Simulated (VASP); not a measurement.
# Electron bands of Mg₂Si

Mg₂Si (space group Fm3̄m, No. 225), a = 6.350 Å. The bands below were computed with LDA in VASP (a plane-wave cutoff of 350 eV and 6 × 6 × 6 k-points). Dots are the computed points. Zero is the top of the valence band.

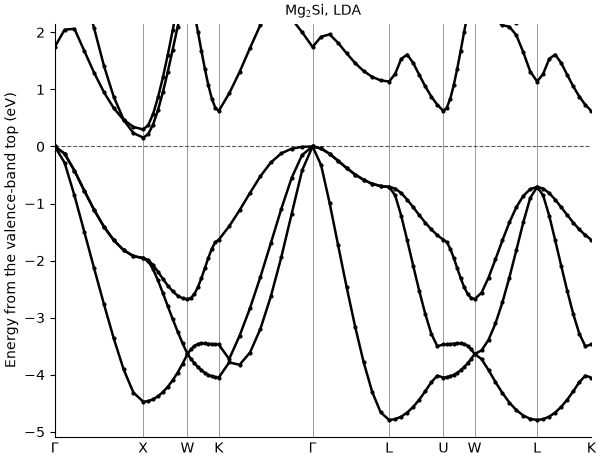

Along this path the valence-band top lies at Γ and the conduction-band bottom at X. The gap between them is 0.15 eV and indirect; the smallest vertical gap is 1.74 eV, at Γ. The top valence bands (3 of them) reach down to −4.8 eV. Gaps from LDA tend to fall short of measured ones, often by a third or more.

| point | highest filled (eV) | lowest empty (eV) | difference (eV) |
| --- | --- | --- | --- |
| Γ | 0.00 | 1.74 | 1.74 |
| X | −1.96 | 0.15 | 2.11 |
| W | −2.68 | 2.64 | 5.32 |
| K | −1.64 | 0.62 | 2.26 |
| L | −0.71 | 1.14 | 1.85 |
| U | −1.64 | 0.62 | 2.26 |

Some of these levels lie outside the frame of the plot.

Cost of the run (VASP, SCF and bands, LDA, Mg2Si, 3 atoms, k-mesh 6×6×6, cutoff 350 eV): 12 s of wall time on 4 MPI ranks of Intel Xeon Platinum 8375C at 2.90GHz (Ice Lake), shared host.
